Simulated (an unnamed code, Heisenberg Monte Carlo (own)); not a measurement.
**From J_ij to an ordering temperature, by hand: FeBiO3**

Task: from a short table of exchange couplings for FeBiO3, derive the molecular field and what follows from it.

Main program and level: unnamed code; LDA with U = 4.5 eV on Fe d; plane-wave spin-polarised DFT, collinear, default PAW files, exchange couplings from one run's states.

In doubt: couplings from runs with rigid moments are approximate, which bears on exchange couplings and what follows from them.

**1. Set-up**

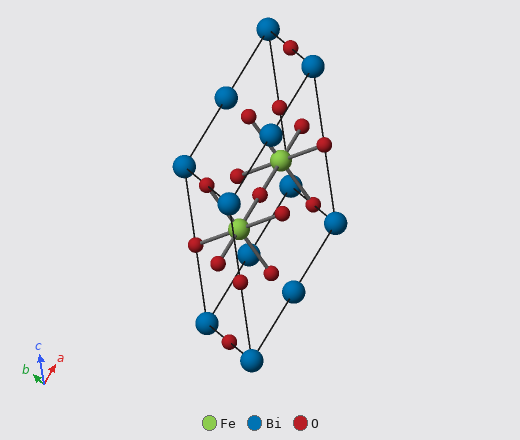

The starting structure, seen slightly off an axis (iron green, bismuth blue, oxygen red). Some periodic images of atoms are drawn too.

Structure file:

```cif
data_structure
_symmetry_space_group_name_H-M 'R-3m:H'
_symmetry_Int_Tables_number 166
_cell_length_a 5.5694
_cell_length_b 5.5694
_cell_length_c 6.8927
_cell_angle_alpha 90.000
_cell_angle_beta 90.000
_cell_angle_gamma 120.000
_cell_volume 185.16
loop_
_atom_site_label
_atom_site_type_symbol
_atom_site_symmetry_multiplicity
_atom_site_Wyckoff_symbol
_atom_site_fract_x
_atom_site_fract_y
_atom_site_fract_z
_atom_site_occupancy
Fe1 Fe 3 b 0.33333 0.66667 0.16667 1
Bi1 Bi 3 a 0.00000 0.00000 0.00000 1
O1 O 9 e 0.00000 0.50000 0.00000 1
```

**2. The couplings**

The input, input.yaml:

```yaml
crystal:
  lattice:
    - [5.5694287956, 3.2155112144, 4.5951242118]
    - [0.0, 3.2155112144, 4.5951242118]
    - [2.7847143978, -1.6077556071, 4.5951242118]
  atoms:
    - { symbol: Fe, position: [0.75, 0.5, 0.5], spin: 3.8 }
    - { symbol: Fe, position: [0.25, 0.5, 0.5], spin: -3.8 }
    - { symbol: Bi, position: [0.0, 0.0, 0.0] }
    - { symbol: Bi, position: [0.5, 0.0, 0.0] }
    - { symbol: O, position: [0.5, 0.5, 0.5] }
    - { symbol: O, position: [0.0, 0.5, 0.5] }
    - { symbol: O, position: [0.0, 0.0, 0.5] }
    - { symbol: O, position: [0.5, 0.0, 0.5] }
    - { symbol: O, position: [0.0, 0.5, 0.0] }
    - { symbol: O, position: [0.5, 0.5, 0.0] }
magnetization:
  spin_polarized: true
kpoints:
  mp_grid: { grid: [4, 8, 8] }
  band_path:
    path:
      - [0.0, 0.0, 0.0]
      - [0.5, 0.5, 0.5]
      - [0.5, 0.2482787184, 0.7517212816]
      - [0.0034425633, -0.2482787184, 0.5]
      - [0.5, 0.0, 0.5]
      - [0.0, 0.0, 0.0]
      - [0.0, -0.3741393592, 0.3741393592]
    npoints: 11
hamiltonian:
  xc: lda
  hubbard:
    sites: [{ species: Fe, l: d, u_eff: 4.5, starting_ns: occupation_matrices }]
    projectors: ortho-atomic
scf:
  occupations: { method: fermi_dirac, width: 0.05 }
  lower_state_search: "off"
output:
  write_bands: true
  eigenstates:
    nscf_kmesh: { grid: [4, 8, 8] }
    top_band: c98
    exchange_couplings: { magnetic: [{ species: Fe }] }
checkpoint:
  read: ground.run
```

Started as:

```console
> dft run input.yaml --threads 4 --pin off --max-ram 8192MiB --backend cpu --events-out ev --progress --plain --runs-dir out
```

Numbers of over 12 decimals in the logs are rounded to 6 here.

Output:

```text
[...]
k-point 1 ↑: bands = [... 45 lower, 10.4411, 10.4543, 10.5693, 10.6018, 13.4964, 13.5177, 13.5211, 15.0766, ... 11 higher]
  k-point 2 ↑: bands = [... 45 lower, 10.0505, 10.0589, 10.6118, 10.8201, 13.4818, 13.6201, 13.6266, 13.7735, ... 11 higher]
  k-point 34 ↓: bands = [... 45 lower, 10.0043, 10.0075, 11.3167, 11.3167, 12.3367, 12.6202, 13.6744, 13.6744, ... 11 higher]
Occupation matrices written to <dir>
[key lines of the parts left out:]
SCF converged after 11 iterations
Magnetization: -0.0000 μB (49.0000 up, 49.0000 down)
Free energy (F): -36333.896105 eV
Fermi energy:    11.567840 eV
```

It took 7.7 min on 4 threads of Arm Neoverse V1, shared host; peak memory 2.3 GiB; 30 min of CPU time.

This run about the antiferromagnetic state, at constrained moments, gave the couplings below. The convention is E = −Σ J_ij e_i·e_j over ordered pairs of unit vectors, so every pair counts twice and J > 0 favours parallel moments. The Fe atoms that carry the moments see the same couplings, so one of them stands for all; s is +1 for neighbours whose moment is parallel in this state and −1 for opposed ones.

```
distance (Å)  neighbours z   s  J (meV)
        3.95             6  -1    -19.4
        5.57             6  +1   0.0719
        5.61             6  +1   0.0779
        6.83             6  -1   0.0333
        6.89             2  -1     0.02
        7.90             6  +1    0.783
```

Shells beyond 7.90 Å are left out: from this cut on the running sum stays, over the next shells, within 2.5 % of the sum out to 11.9 Å, so closeness to the program's value is partly built in; the exercise shows the formula.

**3. Mean-field temperature**

Replace the neighbours of one spin by their thermal mean, ⟨e_j⟩ = s_j m ẑ. Since each pair enters the energy twice, the spin feels E = −h e_z with h = 2 J₀ m and J₀ = Σ z s J. A classical unit vector in this field has m = L(h/k_BT), and the Langevin function starts as L(x) ≈ x/3. A solution with m ≠ 0 first appears where 2 J₀/(3 k_BT) = 1.

| distance (Å) | z × s × J | term (meV) | running J₀ (meV) | 2 J₀/3k_B (K) |
| --- | --- | --- | --- | --- |
| 3.95 | 6 × (-1) × (-19.4) | 116 | 116 | 901 |
| 5.57 | 6 × (+1) × (0.0719) | 0.431 | 117 | 904 |
| 5.61 | 6 × (+1) × (0.0779) | 0.467 | 117 | 907 |
| 6.83 | 6 × (-1) × (0.0333) | -0.200 | 117 | 906 |
| 6.89 | 2 × (-1) × (0.02) | -0.04 | 117 | 906 |
| 7.90 | 6 × (+1) × (0.783) | 4.70 | 122 | 942 |

With k_B = 0.08617 meV/K: T = 2 × 121.8 / (3 × 0.08617) = 942 K. The program, summing all shells, gives 963 K.

**4. Energies of other orders**

The energy of a collinear order is −Σ z s J a spin, with the signs s of that order. Summed by program over every pair out to 11.9 Å, against the free energies of self-consistent runs at a smearing of 0.05 eV (meV a magnetic atom, above «antiferro q=(1/2,1/2,1/2) +−»; q in fractions of the reciprocal vectors of the smallest cell):

| typed order | from the couplings | self-consistent | largest moment (μB) |
| --- | --- | --- | --- |
| antiferro q=(0,1/2,1/2) +− | 79.8 | 101 | 3.81 |
| antiferro q=(0,0,1/2) +− | 160 | 212 | 3.84 |
| ferro + | 237 | 352 | 3.89 |

**5. Results**

| Quantity | Value |
| --- | --- |
| J₀ from the table | 122 meV |
| mean-field temperature by hand | 942 K |
| mean-field temperature of the program | 963 K |

The table gives J₀ = 122 meV and a mean-field temperature of 942 K, 2.2 % from the program's value. Summed by distance, the neighbours at 3.95 Å support the order most, with 116 meV. The couplings miss the energies of the other orders by up to 33 %; leaving out the last 1 Å of pairs moves the sums by up to 0.603 meV. Fluctuations lower the estimate: 676 K by Tyablikov, 657 K by Monte Carlo (own code), smoothed heat-capacity peak and 725 K by its susceptibility peak, against 963 K in mean field.

What this leaves open: In sibling runs with other settings (the kind of rotation, the Hubbard U and strain; 1 of 9 at rigid moments) the mean-field temperature, where this order stays the lowest by its couplings, runs from 783 to 1185 K. This exercise is set only for crystals whose listed pairs give the program's mean-field value within 4 %, so that agreement is no test of the method. Temperatures are for classical spins of fixed length. The cell is a database entry; whether it is the phase that this substance takes at low temperature was not checked, so the results belong to this structure alone. The program's own search for lower states was off in the run that this rests on.

[Logs and program files are shortened in this print: banners, set-up blocks, solver, clock and traceback lines can be left out without a mark of their own.]

[Logs are printed without paths, hosts, clocks, repeated set-up lines and the standing remarks that a program may print on its own settings, such as how far it seeks lower states.]

[Hosts, paths, dates, database ids (printed as entryN), source tags and the programs' standing remarks are cut or masked in the printed files.]

[Where a cell is said to come from a database of computed structures, the database is the Materials Project.]
